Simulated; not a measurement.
# C₂H₉ClSi: geometry relaxation (part 1 of 2)

System: C₂H₉ClSi.
Method: RKS PBE0-D4/def2-TZVP.

The geometry is a transition state displaced along its imaginary mode. The reaction was set up to form Si1–Cl8 and C2–H7 and to break Si1–C2 and H7–Cl8 (atoms counted from 1 in the order of the input); sticks are drawn by distance alone. Figures and captions count atoms from 1; the log counts them from 0 in places.

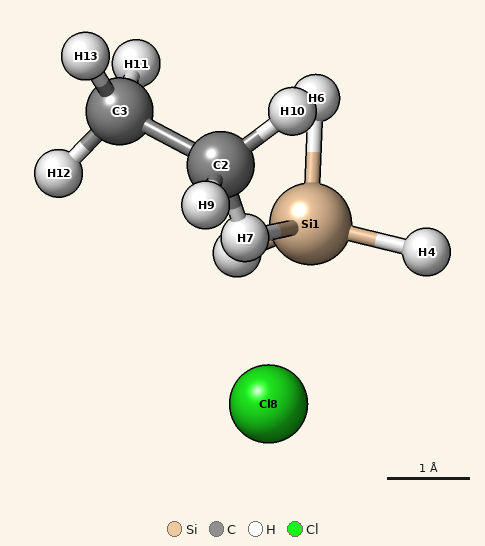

Fig. 1: The starting structure (ball-and-stick view, seen at a tilt; atoms are numbered from 1 in the order of the input). Bond lengths as drawn: C–C 1.51 Å, C–H 1.03 to 1.10 Å and H–Si 1.46 to 1.70 Å.

## Input
```yaml
crystal:
  periodic: [false, false, false]
  atoms:
    - {symbol: Si, position_ang: [-0.748390, 0.327242, 1.316731]}
    - {symbol: C, position_ang: [0.844421, 0.123589, -0.365402]}
    - {symbol: C, position_ang: [0.211577, -0.914406, -1.267768]}
    - {symbol: H, position_ang: [-0.257753, 0.984978, 2.537630]}
    - {symbol: H, position_ang: [-2.121341, 0.103700, 0.860115]}
    - {symbol: H, position_ang: [-0.252300, -1.119492, 1.510794]}
    - {symbol: H, position_ang: [0.217251, 0.847813, 0.017298]}
    - {symbol: Cl, position_ang: [-0.986115, 2.567774, 0.385245]}
    - {symbol: H, position_ang: [1.422356, 0.870497, -0.911754]}
    - {symbol: H, position_ang: [1.482218, -0.270104, 0.442055]}
    - {symbol: H, position_ang: [-0.275097, -1.725201, -0.718930]}
    - {symbol: H, position_ang: [-0.524766, -0.441632, -1.917055]}
    - {symbol: H, position_ang: [0.987938, -1.354857, -1.888960]}
basis:
  gaussian: {orbitals: def2-TZVP}
hamiltonian: {xc: pbe0, dispersion: d4}
relax: {f_tol: 0.005, max_steps: 200}
```

Launched with:
```bash
dft run in.yaml --threads 8 --pin off --events-out ev --progress --plain --max-ram 19148MiB
```

## Output
```
Functional definition: PBE0
  name "PBE0"
  cite "Adamo & Barone, J. Chem. Phys. 110, 6158 (1999) doi:10.1063/1.478522"
  cite "Perdew, Burke & Ernzerhof, Phys. Rev. Lett. 77, 3865 (1996) doi:10.1103/PhysRevLett.77.3865"
  parent pbe
  parameter a = 0.25
  parameter kappa = 0.804
  parameter beta = 0.06672455060314922
  exchange = (1 - a)*pbe_x(kappa = kappa, mu = beta*pi^2/3) + a*exact_x
  correlation = pbe_c(beta = beta)
1292 factors; their error is unknown
mean field evaluation 1: about -22604.5245 eV, gradient 5.2e1 eV
mean field evaluation 2: about -22602.3044 eV, gradient 5.8e1 eV
mean field evaluation 4: about -22610.7260 eV, gradient 2.5e0 eV
mean field evaluation 8: about -22610.7366 eV, gradient 2.5e-2 eV
mean field evaluation 16: about -22610.7936 eV, gradient 5.8e-5 eV
mean field -22610.79358808 eV, -830.9313382156 hartree, gradient 5.8e-5 eV, S^2 0.000000; 0 other end points of the search recorded, 0 dependent functions left out
the calculation of the forces begins
reference -22610.79362102 eV, -830.9313394260 hartree; 26, 26 occupied and 164, 164 virtual orbitals, 1292 factors
relax step   1: F+E_penalty+E_count = -22611.02349410 eV  Δ(F+E_penalty+E_count) = +0.000e0 eV  max|allowed force component| = 2.713e0 eV/Å  Δτ_max = 0.0000 Å  (26 SCF iters, accepted)
these checks for a lower state are left out or cut short: starts, cluster_reference, orbital_swaps, neighbouring_geometries, increment
1292 factors; their error is unknown
mean field -22611.32826783 eV, -830.9509873338 hartree, gradient 2.1e-5 eV, S^2 0.000000; 0 other end points of the search recorded, 0 dependent functions left out
[... from here on the field's lines of each further geometry are left out, up to the last ...]
relax step   2: F+E_penalty+E_count = -22611.55350504 eV  Δ(F+E_penalty+E_count) = -5.300e-1 eV  max|allowed force component| = 1.378e0 eV/Å  Δτ_max = 0.1640 Å  (30 SCF iters, accepted)
relax step   3: F+E_penalty+E_count = -22612.18107881 eV  Δ(F+E_penalty+E_count) = -6.276e-1 eV  max|allowed force component| = 1.270e0 eV/Å  Δτ_max = 0.1965 Å  (34 SCF iters, accepted)
relax step   4: F+E_penalty+E_count = -22612.77718914 eV  Δ(F+E_penalty+E_count) = -5.961e-1 eV  max|allowed force component| = 1.208e0 eV/Å  Δτ_max = 0.1925 Å  (28 SCF iters, accepted)
relax step   5: F+E_penalty+E_count = -22613.16349018 eV  Δ(F+E_penalty+E_count) = -3.863e-1 eV  max|allowed force component| = 6.389e-1 eV/Å  Δτ_max = 0.1936 Å  (27 SCF iters, accepted)
relax step   6: F+E_penalty+E_count = -22613.39335943 eV  Δ(F+E_penalty+E_count) = -2.299e-1 eV  max|allowed force component| = 8.703e-1 eV/Å  Δτ_max = 0.1947 Å  (28 SCF iters, accepted)
relax step   7: F+E_penalty+E_count = -22613.53935365 eV  Δ(F+E_penalty+E_count) = -1.460e-1 eV  max|allowed force component| = 4.208e-1 eV/Å  Δτ_max = 0.1994 Å  (28 SCF iters, accepted)
relax step   8: F+E_penalty+E_count = -22613.60252047 eV  Δ(F+E_penalty+E_count) = -6.317e-2 eV  max|allowed force component| = 1.544e-1 eV/Å  Δτ_max = 0.2000 Å  (27 SCF iters, accepted)
relax step   9: F+E_penalty+E_count = -22613.62265537 eV  Δ(F+E_penalty+E_count) = -2.013e-2 eV  max|allowed force component| = 8.883e-2 eV/Å  Δτ_max = 0.1999 Å  (27 SCF iters, accepted)
relax step  10: F+E_penalty+E_count = -22613.62711425 eV  Δ(F+E_penalty+E_count) = -4.459e-3 eV  max|allowed force component| = 2.358e-2 eV/Å  Δτ_max = 0.0812 Å  (27 SCF iters, accepted)
relax step  11: F+E_penalty+E_count = -22613.62881158 eV  Δ(F+E_penalty+E_count) = -1.697e-3 eV  max|allowed force component| = 1.216e-1 eV/Å  Δτ_max = 0.0951 Å  (27 SCF iters, accepted)
relax step  12: F+E_penalty+E_count = -22613.63026133 eV  Δ(F+E_penalty+E_count) = -1.450e-3 eV  max|allowed force component| = 4.437e-2 eV/Å  Δτ_max = 0.0159 Å  (29 SCF iters, accepted)
relax step  13: F+E_penalty+E_count = -22613.62996663 eV  Δ(F+E_penalty+E_count) = +2.947e-4 eV  max|allowed force component| = 1.517e-1 eV/Å  Δτ_max = 0.0502 Å  (28 SCF iters, rejected (line search))
relax step  14: F+E_penalty+E_count = -22613.63112957 eV  Δ(F+E_penalty+E_count) = -8.682e-4 eV  max|allowed force component| = 1.368e-2 eV/Å  Δτ_max = 0.0243 Å  (29 SCF iters, accepted)
relax step  15: F+E_penalty+E_count = -22613.63238694 eV  Δ(F+E_penalty+E_count) = -1.257e-3 eV  max|allowed force component| = 3.870e-2 eV/Å  Δτ_max = 0.0698 Å  (27 SCF iters, accepted)
relax step  16: F+E_penalty+E_count = -22613.63212659 eV  Δ(F+E_penalty+E_count) = +2.604e-4 eV  max|allowed force component| = 1.702e-1 eV/Å  Δτ_max = 0.1220 Å  (27 SCF iters, rejected (line search))
relax step  17: F+E_penalty+E_count = -22613.62900589 eV  Δ(F+E_penalty+E_count) = +3.381e-3 eV  max|allowed force component| = 1.745e-1 eV/Å  Δτ_max = 0.0610 Å  (28 SCF iters, rejected (line search))
relax step  18: F+E_penalty+E_count = -22613.63308857 eV  Δ(F+E_penalty+E_count) = -7.016e-4 eV  max|allowed force component| = 8.001e-3 eV/Å  Δτ_max = 0.0298 Å  (28 SCF iters, accepted)
relax step  19: F+E_penalty+E_count = -22613.63437104 eV  Δ(F+E_penalty+E_count) = -1.282e-3 eV  max|allowed force component| = 2.675e-2 eV/Å  Δτ_max = 0.0732 Å  (27 SCF iters, accepted)
relax step  20: F+E_penalty+E_count = -22613.63469500 eV  Δ(F+E_penalty+E_count) = -3.240e-4 eV  max|allowed force component| = 9.617e-2 eV/Å  Δτ_max = 0.1099 Å  (27 SCF iters, accepted)
relax step  21: F+E_penalty+E_count = -22613.63602816 eV  Δ(F+E_penalty+E_count) = -1.333e-3 eV  max|allowed force component| = 4.874e-2 eV/Å  Δτ_max = 0.0113 Å  (29 SCF iters, accepted)
relax step  22: F+E_penalty+E_count = -22613.63717066 eV  Δ(F+E_penalty+E_count) = -1.143e-3 eV  max|allowed force component| = 2.756e-2 eV/Å  Δτ_max = 0.0467 Å  (28 SCF iters, accepted)
relax step  23: F+E_penalty+E_count = -22613.63826340 eV  Δ(F+E_penalty+E_count) = -1.093e-3 eV  max|allowed force component| = 4.364e-2 eV/Å  Δτ_max = 0.1124 Å  (27 SCF iters, accepted)
relax step  24: F+E_penalty+E_count = -22613.63806222 eV  Δ(F+E_penalty+E_count) = +2.012e-4 eV  max|allowed force component| = 1.154e-1 eV/Å  Δτ_max = 0.1224 Å  (27 SCF iters, rejected (line search))
relax step  25: F+E_penalty+E_count = -22613.63925812 eV  Δ(F+E_penalty+E_count) = -9.947e-4 eV  max|allowed force component| = 3.379e-2 eV/Å  Δτ_max = 0.0605 Å  (28 SCF iters, accepted)
relax step  26: F+E_penalty+E_count = -22613.63980100 eV  Δ(F+E_penalty+E_count) = -5.429e-4 eV  max|allowed force component| = 5.911e-2 eV/Å  Δτ_max = 0.0977 Å  (27 SCF iters, accepted)
relax step  27: F+E_penalty+E_count = -22613.64029314 eV  Δ(F+E_penalty+E_count) = -4.921e-4 eV  max|allowed force component| = 4.438e-2 eV/Å  Δτ_max = 0.0311 Å  (28 SCF iters, accepted)
relax step  28: F+E_penalty+E_count = -22613.64101089 eV  Δ(F+E_penalty+E_count) = -7.177e-4 eV  max|allowed force component| = 4.013e-2 eV/Å  Δτ_max = 0.0586 Å  (28 SCF iters, accepted)
relax step  29: F+E_penalty+E_count = -22613.64062039 eV  Δ(F+E_penalty+E_count) = +3.905e-4 eV  max|allowed force component| = 1.874e-1 eV/Å  Δτ_max = 0.1793 Å  (27 SCF iters, rejected (line search))
relax step  30: F+E_penalty+E_count = -22613.64211846 eV  Δ(F+E_penalty+E_count) = -1.108e-3 eV  max|allowed force component| = 3.248e-2 eV/Å  Δτ_max = 0.0874 Å  (27 SCF iters, accepted)
relax step  31: F+E_penalty+E_count = -22613.64289526 eV  Δ(F+E_penalty+E_count) = -7.768e-4 eV  max|allowed force component| = 6.368e-2 eV/Å  Δτ_max = 0.0977 Å  (27 SCF iters, accepted)
relax step  32: F+E_penalty+E_count = -22613.64330224 eV  Δ(F+E_penalty+E_count) = -4.070e-4 eV  max|allowed force component| = 7.688e-2 eV/Å  Δτ_max = 0.0607 Å  (29 SCF iters, accepted)
relax step  33: F+E_penalty+E_count = -22613.64390977 eV  Δ(F+E_penalty+E_count) = -6.075e-4 eV  max|allowed force component| = 7.599e-2 eV/Å  Δτ_max = 0.0489 Å  (28 SCF iters, accepted)
relax step  34: F+E_penalty+E_count = -22613.64482008 eV  Δ(F+E_penalty+E_count) = -9.103e-4 eV  max|allowed force component| = 3.137e-2 eV/Å  Δτ_max = 0.0734 Å  (28 SCF iters, accepted)
relax step  35: F+E_penalty+E_count = -22613.64518697 eV  Δ(F+E_penalty+E_count) = -3.669e-4 eV  max|allowed force component| = 3.557e-2 eV/Å  Δτ_max = 0.0578 Å  (28 SCF iters, accepted)
relax step  36: F+E_penalty+E_count = -22613.64535948 eV  Δ(F+E_penalty+E_count) = -1.725e-4 eV  max|allowed force component| = 4.599e-2 eV/Å  Δτ_max = 0.0399 Å  (28 SCF iters, accepted)
relax step  37: F+E_penalty+E_count = -22613.64563907 eV  Δ(F+E_penalty+E_count) = -2.796e-4 eV  max|allowed force component| = 4.089e-2 eV/Å  Δτ_max = 0.0281 Å  (28 SCF iters, accepted)
relax step  38: F+E_penalty+E_count = -22613.64598154 eV  Δ(F+E_penalty+E_count) = -3.425e-4 eV  max|allowed force component| = 4.398e-2 eV/Å  Δτ_max = 0.0490 Å  (27 SCF iters, accepted)
relax step  39: F+E_penalty+E_count = -22613.64621097 eV  Δ(F+E_penalty+E_count) = -2.294e-4 eV  max|allowed force component| = 5.058e-2 eV/Å  Δτ_max = 0.0439 Å  (28 SCF iters, accepted)
relax step  40: F+E_penalty+E_count = -22613.64654034 eV  Δ(F+E_penalty+E_count) = -3.294e-4 eV  max|allowed force component| = 3.686e-2 eV/Å  Δτ_max = 0.0257 Å  (28 SCF iters, accepted)
relax step  41: F+E_penalty+E_count = -22613.64695273 eV  Δ(F+E_penalty+E_count) = -4.124e-4 eV  max|allowed force component| = 2.367e-2 eV/Å  Δτ_max = 0.0431 Å  (28 SCF iters, accepted)
relax step  42: F+E_penalty+E_count = -22613.64725433 eV  Δ(F+E_penalty+E_count) = -3.016e-4 eV  max|allowed force component| = 5.150e-2 eV/Å  Δτ_max = 0.0823 Å  (27 SCF iters, accepted)
relax step  43: F+E_penalty+E_count = -22613.64768714 eV  Δ(F+E_penalty+E_count) = -4.328e-4 eV  max|allowed force component| = 1.829e-2 eV/Å  Δτ_max = 0.0221 Å  (29 SCF iters, accepted)
relax step  44: F+E_penalty+E_count = -22613.64797407 eV  Δ(F+E_penalty+E_count) = -2.869e-4 eV  max|allowed force component| = 1.933e-2 eV/Å  Δτ_max = 0.0458 Å  (28 SCF iters, accepted)
relax step  45: F+E_penalty+E_count = -22613.64804957 eV  Δ(F+E_penalty+E_count) = -7.550e-5 eV  max|allowed force component| = 5.885e-2 eV/Å  Δτ_max = 0.0799 Å  (27 SCF iters, accepted)
relax step  46: F+E_penalty+E_count = -22613.64834307 eV  Δ(F+E_penalty+E_count) = -2.935e-4 eV  max|allowed force component| = 1.897e-2 eV/Å  Δτ_max = 0.0099 Å  (29 SCF iters, accepted)
relax step  47: F+E_penalty+E_count = -22613.64844135 eV  Δ(F+E_penalty+E_count) = -9.828e-5 eV  max|allowed force component| = 9.225e-3 eV/Å  Δτ_max = 0.0114 Å  (29 SCF iters, accepted)
relax step  48: F+E_penalty+E_count = -22613.64855541 eV  Δ(F+E_penalty+E_count) = -1.141e-4 eV  max|allowed force component| = 1.561e-2 eV/Å  Δτ_max = 0.0298 Å  (28 SCF iters, accepted)
relax step  49: F+E_penalty+E_count = -22613.64848621 eV  Δ(F+E_penalty+E_count) = +6.920e-5 eV  max|allowed force component| = 4.546e-2 eV/Å  Δτ_max = 0.0671 Å  (29 SCF iters, rejected (line search))
relax step  50: F+E_penalty+E_count = -22613.64863576 eV  Δ(F+E_penalty+E_count) = -8.035e-5 eV  max|allowed force component| = 1.125e-2 eV/Å  Δτ_max = 0.0326 Å  (28 SCF iters, accepted)
relax step  51: F+E_penalty+E_count = -22613.64865523 eV  Δ(F+E_penalty+E_count) = -1.947e-5 eV  max|allowed force component| = 1.562e-2 eV/Å  Δτ_max = 0.0210 Å  (29 SCF iters, accepted)
relax step  52: F+E_penalty+E_count = -22613.64867120 eV  Δ(F+E_penalty+E_count) = -1.597e-5 eV  max|allowed force component| = 1.136e-2 eV/Å  Δτ_max = 0.0043 Å  (30 SCF iters, accepted)
relax step  53: F+E_penalty+E_count = -22613.64868222 eV  Δ(F+E_penalty+E_count) = -1.101e-5 eV  max|allowed force component| = 2.699e-3 eV/Å  Δτ_max = 0.0048 Å  (29 SCF iters, accepted)
relax step  54: F+E_penalty+E_count = -22613.64868501 eV  Δ(F+E_penalty+E_count) = -2.797e-6 eV  max|allowed force component| = 1.164e-3 eV/Å  Δτ_max = 0.0050 Å  (29 SCF iters, accepted)
the calculation of the forces begins
reference -22613.45889167 eV, -831.0292863159 hartree; 26, 26 occupied and 164, 164 virtual orbitals, 1292 factors
relax step  55: F+E_penalty+E_count = -22613.64868610 eV  Δ(F+E_penalty+E_count) = -1.088e-6 eV  max|allowed force component| = 4.222e-4 eV/Å  Δτ_max = 0.0051 Å  (29 SCF iters, accepted)
1292 factors; their error is unknown
mean field evaluation 416: about -22613.4589 eV, gradient 4.4e-3 eV
```

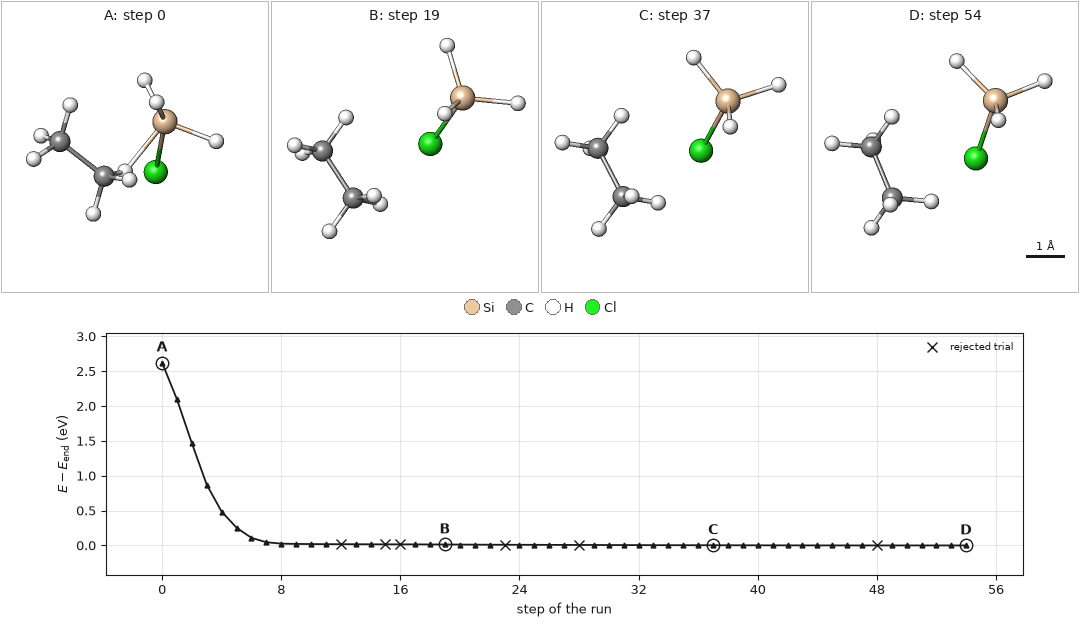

Fig. 2: Frames of the relaxation (ball-and-stick view, seen at a tilt) above the curves, on which the letters mark them (the first geometry is step 0 here and step 1 in the log).

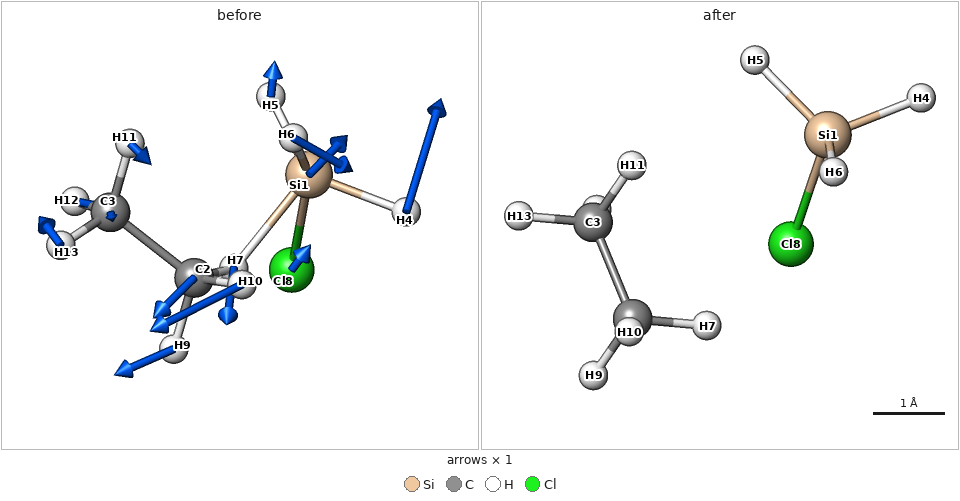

Fig. 3: Before (left) and after (right) the relaxation, at one scale (ball-and-stick view, seen at a tilt). The blue arrows give the displacements, at true length. The atom that moves furthest after the best rigid fit is H4 (1.99 Å). By element the largest moves are H 1.99 Å, Si 0.97 Å, C 0.96 Å, Cl 0.50 Å. Distances before and after: Si1–H7 1.701 → 3.556 Å, Si1–Cl8 2.438 → 2.054 Å, Si1–H6 1.542 → 1.481 Å, C2–H7 1.032 → 1.093 Å. Among the angles that change: H6–Si1–Cl8 160.4° → 108.5°, H5–Si1–Cl8 86.0° → 108.6°, H4–Si1–Cl8 86.5° → 108.3°. After 54 geometry steps the energy has fallen by 2.625 eV. The largest force component goes from 2.7 to 0.00042 eV/Å. The line search rejected the trial steps at points 12, 15, 16, 23, 28, 48 (counted from 0) and went back. (Atoms are counted from 1 in the order of the input.)

```
mean field -22613.45885456 eV, -831.0292849520 hartree, gradient 1.5e-5 eV, S^2 0.000000; 1 other end points of the search recorded, 0 dependent functions left out
the calculation of the forces begins
reference -22613.45889167 eV, -831.0292863159 hartree; 26, 26 occupied and 164, 164 virtual orbitals, 1292 factors
Total energy: -22613.64872322 eV, -831.0362624966 hartree
Atom 0 at    -1.493547     0.675594     1.831824 Å, force     0.000115    -0.000184     0.000422 eV/Å
Atom 1 at     1.563226    -0.097118    -0.981546 Å, force     0.000390     0.000310     0.000170 eV/Å
Atom 2 at     0.280904    -0.876735    -1.211696 Å, force    -0.000366    -0.000318    -0.000039 eV/Å
Atom 3 at    -2.108726     1.153423     3.091411 Å, force    -0.000042     0.000338     0.000037 eV/Å
Atom 4 at    -2.394580    -0.277282     1.145332 Å, force    -0.000116     0.000121    -0.000196 eV/Å
Atom 5 at    -0.181873     0.045742     2.105552 Å, force     0.000010    -0.000040    -0.000301 eV/Å
Atom 6 at     1.479387     0.563386    -0.115358 Å, force    -0.000072     0.000081    -0.000090 eV/Å
Atom 7 at    -1.195945     2.296335     0.604999 Å, force    -0.000078    -0.000289     0.000081 eV/Å
Atom 8 at     1.807424     0.527960    -1.843604 Å, force     0.000048    -0.000057    -0.000064 eV/Å
Atom 9 at     2.410496    -0.764897    -0.807968 Å, force     0.000020    -0.000016     0.000092 eV/Å
Atom 10 at     0.037251    -1.508715    -0.353529 Å, force     0.000105    -0.000007    -0.000095 eV/Å
Atom 11 at    -0.565674    -0.207082    -1.382120 Å, force     0.000037    -0.000027     0.000038 eV/Å
Atom 12 at     0.361658    -1.530708    -2.083298 Å, force    -0.000050     0.000086    -0.000056 eV/Å
Dipole moment:    -0.036405    -0.198433     0.144597 e Å
```

## Trajectory as extended XYZ (Å, eV, eV/Å), 17 of the 55 frames kept, from step=1 to step=55
```
13
Properties=species:S:1:pos:R:3:forces:R:3 step=1 energy=-22611.02349
Si   -0.7484    0.3272    1.3167   -0.5796   0.3808   0.5802
C     0.8444    0.1236   -0.3654    2.6458  -2.7127  -0.7549
C     0.2116   -0.9144   -1.2678    0.1023   0.1124   0.0354
H    -0.2578    0.9850    2.5376   -0.1455  -0.0440   0.1970
H    -2.1213    0.1037    0.8601   -0.2887  -0.0547   0.1425
H    -0.2523   -1.1195    1.5108   -0.0844   0.6688  -0.2564
H     0.2173    0.8478    0.0173   -1.9122   2.4340   0.6026
Cl   -0.9861    2.5678    0.3852    0.0455  -0.7556   0.3643
H     1.4224    0.8705   -0.9118    0.1703  -0.0025  -0.2278
H     1.4822   -0.2701    0.4421    0.0088  -0.0396  -0.5320
H    -0.2751   -1.7252   -0.7189    0.0529   0.1293   0.0473
H    -0.5248   -0.4416   -1.9171   -0.0306  -0.0265  -0.0807
H     0.9879   -1.3549   -1.8890    0.0154  -0.0897  -0.1174
```

The PBE0-D4/def2-TZVP run behind this (13 atoms in its input) took 50 s (wall time) on 8 threads of Intel Xeon 6975P-C. The host was shared, and the program was a development build.
